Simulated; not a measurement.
# Geometry relaxation, with input and output: Li2Mg

- system: Li2Mg (6 atoms in the cell)
- method: DFT, PBEsol, PAW with the program's default frozen-core files, scalar-relativistic, no spin polarisation

The structure derives from a Materials Project entry. It belongs to a series of runs on one base structure; here: cell and atoms relaxed, PAW files. Figures and captions count atoms from 1; the log counts them from 0 in places.

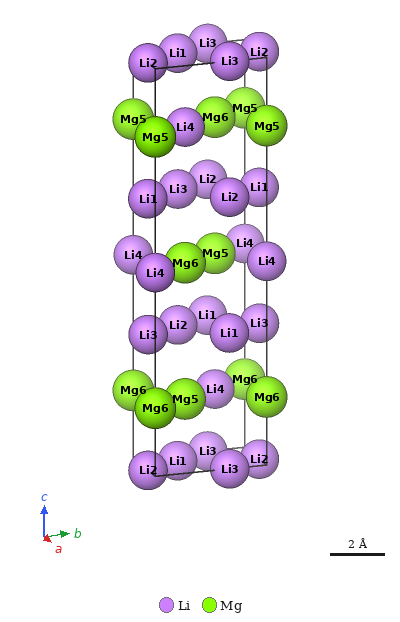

The structure as given in the input (spheres-only view of the cell 3 times as large as that of the calculation, set on its symmetry axes, seen at an oblique angle; atoms are numbered from 1 in the order of the input). An atom can appear more than once, as a periodic image.

Input:
```yaml
crystal:
  lattice:
    - [2.6494786111, 1.5296771893, 5.0769360767]
    - [-2.6494786111, 1.5296771893, 5.0769360767]
    - [0.0, -3.0593543786, 5.0769360767]
  atoms:
    - { symbol: Li, position: [0.33198635, 0.0, 0.66801365] }
    - { symbol: Li, position: [0.66801365, 0.33198635, 0.0] }
    - { symbol: Li, position: [0.0, 0.66801365, 0.33198635] }
    - { symbol: Li, position: [0.5, 0.5, 0.5] }
    - { symbol: Mg, position: [0.83287199, 0.83287199, 0.83287199] }
    - { symbol: Mg, position: [0.16712801, 0.16712801, 0.16712801] }
kpoints:
  mp_grid: { grid: [7, 7, 7] }
scf:
  occupations: { method: fermi_dirac, width: 0.05 }
hamiltonian:
  xc: pbesol
  pseudopotentials: { kind: paw }
output:
  forces: true
  stress: true
relax:
  f_tol: 0.005
  max_steps: 50
  cell: {}
```

Run as:
```bash
dft run input.yaml --threads 2 --pin off --max-ram 5120MiB --backend cpu --events-out ev --progress --plain --runs-dir out
```

Output:
```
Engine: dft, aarch64-unknown-linux-gnu
Pseudopotentials: kind: paw
Pseudopotential: Li, paw, valence charge 3, recommended cutoff 420 eV (normal), Li.paw
Pseudopotential: Mg, paw, valence charge 10, recommended cutoff 420 eV (normal), Mg.paw
Functional definition: PBEsol
  exchange = pbesol_x
  correlation = pbesol_c
Crystal: 6 atoms, lattice volume = 123.456 Å³
Basis set: ecut = 420 eV, 2399 PW (Γ), exchange–correlation on 80×80×80 points (8 copies of the dense FFT grid, shifted against one another)
Bands: 22, of which v1, the nominal top of the filled ones, is band 16 counted from 1 (15 counted from 0)
Symmetry: 6 space group operations
Space group: R32 (ITA 155), of the structure as read, at distance tolerance 5.0e-5 Å
k-points: 44 of 343 (time reversal used)
Non-local potential: Li, projectors of the file, l = 0: 3, l = 1: 2, l = 2: 1
Non-local potential: Mg, projectors of the file, l = 0: 3, l = 1: 2, l = 2: 1
PAW form: soft (Blöchl's): semilocal exchange-correlation on the pseudo side does not see the compensation charge
PAW frozen core: Mg, regenerated for the run's functional, and the local potential with it (the file was generated under x = pbe(κ = 0.804, μ = 0.2195149727645171), c = pbe(β = 0.06672455060314922))
PAW one-centre angular grid: Li, 110 points (default); XC on 64 Gauss nodes
PAW one-centre angular grid: Mg, 110 points (default); XC on 64 Gauss nodes
Initial density: superposition of atomic densities (neutral atoms: chi_scale 0, normalization atom), corrected by the library's trained network
Initial wavefunctions: pseudopotential atomic-orbital guess
Functional: x = pbesol(κ = 0.804, μ = 0.12345679012345678), c = pbesol(β = 0.046)
SCF iter   1: F=—  HF=-4636.309469 eV  |F-HF|=—  |Δ(HF+E_count)|=         —  Δρ=1.98e-3  dr2=3.31e-3  ethr=1.77e-3  ⟨swp⟩=6.8  Hψ=4863  notcnv=0  defer=1
preconditioner: auto → Kerker (q_TF=auto, 2.179 Å⁻¹)  [metal: Δε(μ)=0.026 eV  Ē_g=4.557 eV  σ=0.050 eV  W_gap=0.13  n_scr=20 (ndim 8)  ℏωp=9.5 eV  f_vac=0.000  D(μ)=2.34/eV (n_scr^D=14)]
SCF iter   2: F=—  HF=-4636.305913 eV  |F-HF|=—  |Δ(HF+E_count)|=   3.56e-3  Δρ=1.02e-3  dr2=1.30e-3  ethr=1.03e-5  ⟨swp⟩=2.5  Hψ=1953  notcnv=0  defer=1
SCF iter   3: F=—  HF=-4636.305200 eV  |F-HF|=—  |Δ(HF+E_count)|=   7.13e-4  Δρ=3.01e-4  dr2=1.79e-4  ethr=4.06e-6  ⟨swp⟩=3.0  Hψ=1829  notcnv=0  defer=1
SCF iter   4: F=—  HF=-4636.305169 eV  |F-HF|=—  |Δ(HF+E_count)|=   3.03e-5  Δρ=3.81e-5  dr2=1.13e-6  ethr=5.60e-7  ⟨swp⟩=1.0  Hψ=958  notcnv=0  defer=1
SCF iter   5: F=—  HF=-4636.305178 eV  |F-HF|=—  |Δ(HF+E_count)|=   9.09e-6  Δρ=1.61e-5  dr2=1.41e-7  ethr=3.53e-9  ⟨swp⟩=2.0  Hψ=1656  notcnv=0  defer=1
SCF iter   6: F=-4636.305178 eV  HF=-4636.305178 eV  |F-HF|=4.38e-10  |Δ(HF+E_count)|=   1.63e-7  Δρ=4.35e-6  dr2=2.92e-8  ethr=3.13e-10  ⟨swp⟩=4.0  Hψ=2722  notcnv=0
SCF 1 converged in 6 iterations: F = -4636.305178 eV  dr2 = 2.92e-8
  greatest PAW one-centre occupation: 1.000 electrons in one spin orbital (limit 2), on the Mg atom at site 5 (counted from 0), in its partial waves of l = 0
relax step   1: F+E_penalty+E_count = -4636.30517818 eV  Δ(F+E_penalty+E_count) = +0.000e0 eV  max|allowed force component| = 4.727e-3 eV/Å  Δτ_max = 0.0000 Å  P = -0.139 GPa  Ω = 123.456 Å³  (6 SCF iters, dr2 threshold 1.00e-7 eV, accepted)
Crystal: 6 atoms, lattice volume = 122.677 Å³
Initial density: handed on by an earlier stage of this run
Initial wavefunctions: those handed on with the density
iter 1 solved again at ethr=5.20e-7 eV; its pass at ethr=3.10e-3 eV (dr2=1.66e-4 eV) is discarded
SCF iter   1: F=—  HF=-4636.305914 eV  |F-HF|=—  |Δ(HF+E_count)|=         —  Δρ=1.70e-4  dr2=1.70e-4  ethr=5.20e-7  ⟨swp⟩=2.0  Hψ=5233  notcnv=0
preconditioner: auto → Kerker (q_TF=auto, 2.181 Å⁻¹)  [metal: Δε(μ)=0.046 eV  Ē_g=4.575 eV  σ=0.050 eV  W_gap=0.22  n_scr=20 (ndim 8)  ℏωp=9.5 eV  f_vac=0.000  D(μ)=2.41/eV (n_scr^D=14)]
SCF iter   2: F=—  HF=-4636.305894 eV  |F-HF|=—  |Δ(HF+E_count)|=   2.05e-5  Δρ=1.11e-4  dr2=7.36e-5  ethr=5.20e-7  ⟨swp⟩=1.0  Hψ=968  notcnv=0
SCF iter   3: F=—  HF=-4636.305871 eV  |F-HF|=—  |Δ(HF+E_count)|=   2.21e-5  Δρ=1.78e-5  dr2=6.99e-7  ethr=2.30e-7  ⟨swp⟩=2.0  Hψ=1116  notcnv=0
SCF iter   4: F=-4636.305871 eV  HF=-4636.305871 eV  |F-HF|=3.10e-8  |Δ(HF+E_count)|=   3.04e-7  Δρ=8.27e-6  dr2=1.16e-7  ethr=6.71e-10  ⟨swp⟩=4.0  Hψ=2929  notcnv=0
SCF 2 converged in 4 iterations: F = -4636.305871 eV  dr2 = 1.16e-7
relax step   2: F+E_penalty+E_count = -4636.30587111 eV  Δ(F+E_penalty+E_count) = -6.929e-4 eV  max|allowed force component| = 3.523e-3 eV/Å  Δτ_max = 0.0031 Å  P = -0.011 GPa  Ω = 122.677 Å³  energy of the carried Pulay correction = +1.564e-5 eV  (4 SCF iters, dr2 threshold 2.15e-7 eV, accepted)
Initial wavefunctions: pseudopotential atomic-orbital guess (no wavefunctions were taken with the density)
iter 1 solved again at ethr=3.33e-8 eV; its pass at ethr=3.10e-3 eV (dr2=1.07e-5 eV) is discarded
SCF iter   1: F=—  HF=-4636.305846 eV  |F-HF|=—  |Δ(HF+E_count)|=         —  Δρ=8.59e-6  dr2=1.17e-7  ethr=3.33e-8  ⟨swp⟩=3.5  Hψ=6913  notcnv=0
preconditioner: auto → Kerker (q_TF=auto, 2.181 Å⁻¹)  [metal: Δε(μ)=0.046 eV  Ē_g=4.576 eV  σ=0.050 eV  W_gap=0.22  n_scr=20 (ndim 8)  ℏωp=9.5 eV  f_vac=0.000  D(μ)=2.41/eV (n_scr^D=14)]
SCF iter   2: F=—  HF=-4636.305856 eV  |F-HF|=—  |Δ(HF+E_count)|=   9.85e-6  Δρ=5.59e-6  dr2=5.60e-8  ethr=3.67e-10  ⟨swp⟩=2.5  Hψ=1497  notcnv=0
SCF iter   3: F=—  HF=-4636.305856 eV  |F-HF|=—  |Δ(HF+E_count)|=   7.35e-9  Δρ=8.10e-7  dr2=1.37e-9  ethr=1.75e-10  ⟨swp⟩=1.0  Hψ=968  notcnv=0
SCF iter   4: F=—  HF=-4636.305856 eV  |F-HF|=—  |Δ(HF+E_count)|=  3.73e-10  Δρ=2.22e-7  dr2=1.08e-10  ethr=4.27e-12  ⟨swp⟩=1.6  Hψ=1063  notcnv=0
SCF iter   5: F=-4636.305856 eV  HF=-4636.305856 eV  |F-HF|=8.19e-12  |Δ(HF+E_count)|=  1.09e-11  Δρ=6.76e-8  dr2=1.39e-11  ethr=1.00e-12  ⟨swp⟩=4.0  Hψ=2723  notcnv=0
SCF 3 converged in 5 iterations: F = -4636.305856 eV  dr2 = 1.39e-11
relax step   3: F+E_penalty+E_count = -4636.30585628 eV  Δ(F+E_penalty+E_count) = +1.483e-5 eV  max|allowed force component| = 3.534e-3 eV/Å  Δτ_max = 0.0000 Å  P = -0.011 GPa  Ω = 122.677 Å³  stress off target by 2.10e-2 GPa  SCF on the basis re-selected at this cell (its energy is not comparable with the rows above)  (5 SCF iters)
```

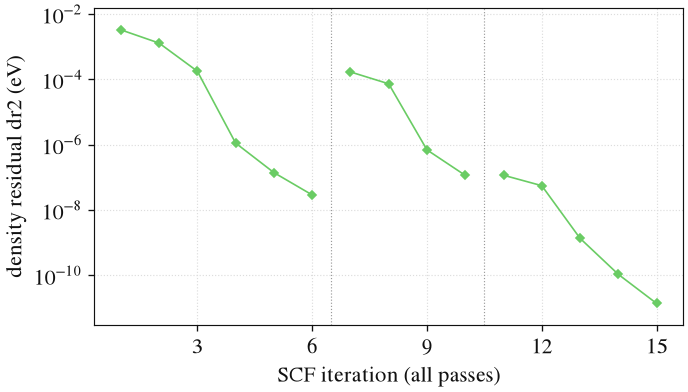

Convergence of the self-consistent field: density residual dr2 against the SCF iteration. The dotted lines part the SCF passes of the relaxation: geometry steps, rejected trials and re-solves on a re-selected basis. The passes take 6, 4 and 5 iterations.

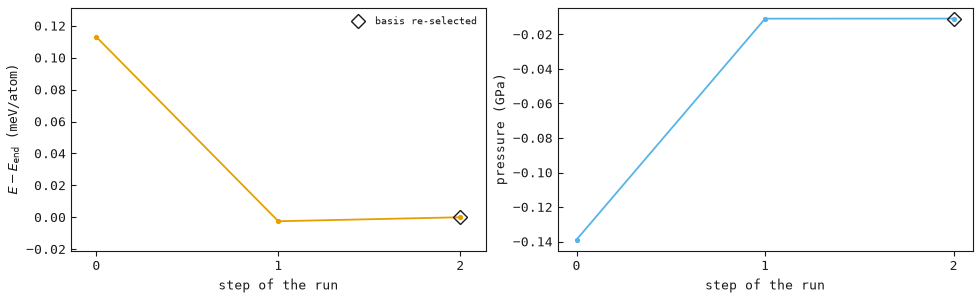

Progress of the relaxation, step by step (the first geometry is step 0 here and step 1 in the log).

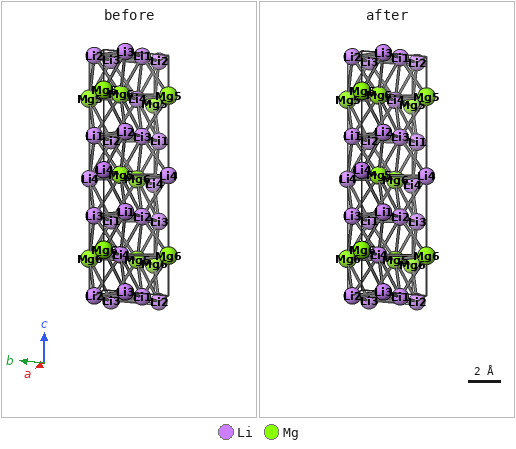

Before (left) and after (right) the relaxation, at one scale (ball-and-stick view of the cell 3 times as large as that of the calculation, set on its symmetry axes, seen at an oblique angle). After 1 geometry step the energy has fallen by 0.1 meV per atom. Largest force component: 0.0047 eV/Å at the start, 0.0035 eV/Å at the end. The pressure goes from −0.14 to −0.01 GPa. The atoms keep their places relative to the cell (all moves are under 0.005 Å). The drawn cell changes as follows: a = b 5.299 → 5.296 Å (−0.1 %), c 15.231 → 15.151 Å (−0.5 %); the volume changes by −0.6 %. Distances before and after: Li1–Mg5 3.089 → 3.075 Å, Li1–Li4 3.095 → 3.082 Å, Li1–Li2 3.066 → 3.061 Å. The space group stays R32 (No. 155). A last SCF at the same geometry on a re-selected plane-wave basis shifts the energy by +0.0 meV per atom. (Atoms are counted from 1 in the order of the input.)

```
basis re-selected at this cell: Δ(F+E_penalty+E_count) = +1.483e-5 eV, ΔP = +0.000 GPa vs the last step (what re-selecting the basis moved, of the pressure what is left beyond the Pulay correction that the steps carried, after the strain that the cell walked since its last selection, with what the two solves' SCF thresholds leave and, on support functions, any second-order correction that the steps lacked; it is no measure of the basis error at this ecutwfc). This SCF's stress stands 2.10e-2 GPa from its target on what of the cell is left free (relax.cell.stress_tol is 5.00e-2 GPa) and its largest allowed force component is 3.53e-3 eV/Å (relax.f_tol is 5.00e-3 eV/Å): within both
SCF converged after 5 iterations
Free energy (F): -4636.305856 eV
Harris-Foulkes:  -4636.305856 eV  (|F-HF|=8.19e-12)
Internal energy: -4636.285845 eV  (E = F + TS)
E sigma→0 (E₀):  -4636.295851 eV
Entropy (-TS):   -0.020011 eV (-3.335 meV/atom)
Fermi energy:    2.794406 eV
--- Per-component energies (eV) ---
  E_band       = -1104.577136
  E_kinetic    = 234.791714
  E_local      = -4195.378264  (includes V_loc(G=0)·N_el)
  E_nonlocal   = 60.185900
  E_hartree    = 1510.306589
  E_xc         = -96.089379
  E_vxc        = -124.532463  (∫ρ·V_xc dr)
  E_paw        = -640.903060  (= ΣΔE_a)
  E_vpaw       = -100.257182  (= ΣTr[D̂ρ^β])
  E_aug_tail   = 0.000039  (compensation charges beyond the density's cutoff)
  E_ewald      = -1509.317108
  E_core_change = 0.117725  (= ΣΔE_core)
  E_smearing   = -0.020011  (= −TS)
  E_closure    = 0.000000  (closes the sum)
  Σ components = -4636.305856   (vs F -4636.305856, Δ=0.00e0)
--- Forces (eV/Å), atoms counted from 1 ---
  atom   1  Li    -0.00079994    -0.00138554     0.00000000
  atom   2  Li     0.00159988     0.00000000    -0.00000000
  atom   3  Li    -0.00079994     0.00138554     0.00000000
  atom   4  Li     0.00000000     0.00000000     0.00000000
  atom   5  Mg    -0.00000000    -0.00000000     0.00353399
  atom   6  Mg     0.00000000     0.00000000    -0.00353399
  max |Σ_I F_I| component: 3.01e-17 eV/Å
--- Stress (GPa, compression-positive) ---
       -0.005702      -0.000000      -0.000000
       -0.000000      -0.005702       0.000000
       -0.000000       0.000000      -0.020957
  P = ⅓ Tr σ = -0.0108 GPa (-0.108 kbar)
--- Relaxed structure (2 steps of the walk, 2 accepted, 1 SCFs on fresh bases) ---
  F+E_penalty+E_count = -4636.30585628 eV   max|allowed force component| = 3.534e-3 eV/Å   (the final SCF, on the basis selected at the relaxed cell)
  cell:  # Å, volume = 122.6768 Å³
    - [2.6480111833773257, 1.528829969540038, 5.050475309594766]
    - [-2.6480111833773257, 1.528829969540038, 5.050475309594766]
    - [3.155498315932754e-34, -3.0576599390800765, 5.050475309594766]
  atoms:
    - { symbol: Li, position: [0.3325660780308191, 0.0, 0.6674339219691807] }
    - { symbol: Li, position: [0.6674339219691808, 0.332566078030819, 5.551115123125783e-17] }
    - { symbol: Li, position: [-5.551115123125783e-17, 0.6674339219691809, 0.3325660780308191] }
    - { symbol: Li, position: [0.49999999999999994, 0.49999999999999994, 0.4999999999999999] }
    - { symbol: Mg, position: [0.8327380988253056, 0.8327380988253056, 0.8327380988253055] }
    - { symbol: Mg, position: [0.16726190117469436, 0.16726190117469436, 0.16726190117469436] }
```

Trajectory as extended XYZ (Å, eV, eV/Å), 3 frames, from step=1 to step=3:
```
6
Lattice="2.6495 1.5297 5.0769 -2.6495 1.5297 5.0769 0.0000 -3.0594 5.0769" Properties=species:S:1:pos:R:3:forces:R:3 step=1 energy=-4636.30518 pressure_GPa=-0.14
Li    0.8796   -1.5359    5.0769    0.0024   0.0041   0.0000
Li    0.8903    1.5297    5.0769   -0.0047   0.0000   0.0000
Li   -1.7699    0.0062    5.0769    0.0024  -0.0041   0.0000
Li    0.0000    0.0000    7.6154    0.0000   0.0000   0.0000
Mg    0.0000    0.0000   12.6853    0.0000   0.0000  -0.0045
Mg    0.0000    0.0000    2.5455    0.0000   0.0000   0.0045
6
Lattice="2.6480 1.5288 5.0505 -2.6480 1.5288 5.0505 0.0000 -3.0577 5.0505" Properties=species:S:1:pos:R:3:forces:R:3 step=2 energy=-4636.30587 pressure_GPa=-0.01
Li    0.8806   -1.5323    5.0505   -0.0008  -0.0014   0.0000
Li    0.8867    1.5288    5.0505    0.0016   0.0000   0.0000
Li   -1.7674    0.0035    5.0505   -0.0008   0.0014   0.0000
Li    0.0000    0.0000    7.5757    0.0000   0.0000   0.0000
Mg    0.0000    0.0000   12.6172    0.0000   0.0000   0.0035
Mg    0.0000    0.0000    2.5343    0.0000   0.0000  -0.0035
6
Lattice="2.6480 1.5288 5.0505 -2.6480 1.5288 5.0505 0.0000 -3.0577 5.0505" Properties=species:S:1:pos:R:3:forces:R:3 step=3 energy=-4636.30586 pressure_GPa=-0.01
Li    0.8806   -1.5323    5.0505   -0.0008  -0.0014   0.0000
Li    0.8867    1.5288    5.0505    0.0016   0.0000   0.0000
Li   -1.7674    0.0035    5.0505   -0.0008   0.0014   0.0000
Li    0.0000    0.0000    7.5757    0.0000   0.0000   0.0000
Mg    0.0000    0.0000   12.6172    0.0000   0.0000   0.0035
Mg    0.0000    0.0000    2.5343    0.0000   0.0000  -0.0035
```

Results in brief:

```json
{"quantity": "outcome", "value": "converged"}
{"quantity": "space group (tolerance 0.01 Å)", "value": "R32 (155)"}
{"quantity": "electrons treated", "value": "32"}
{"quantity": "free energy", "value": "−4636.3059 eV"}
{"quantity": "Fermi energy", "value": "2.794 eV"}
{"quantity": "pressure", "value": "−0.01 GPa"}
{"quantity": "final volume", "value": "122.68 Å³"}
{"quantity": "largest force (length of the vector) at the end", "value": "0.004 eV/Å"}
{"quantity": "final cell", "value": "a = 5.904 Å, b = 5.904 Å, c = 5.904 Å, α = 53.30°, β = 53.30°, γ = 53.30°"}
{"quantity": "hardware", "value": "2 threads of Arm Neoverse N1, 98 GiB of memory available, shared host"}
{"quantity": "wall time", "value": "22 s (CPU time 43 s)"}
{"quantity": "peak memory", "value": "0.4 GiB"}
```
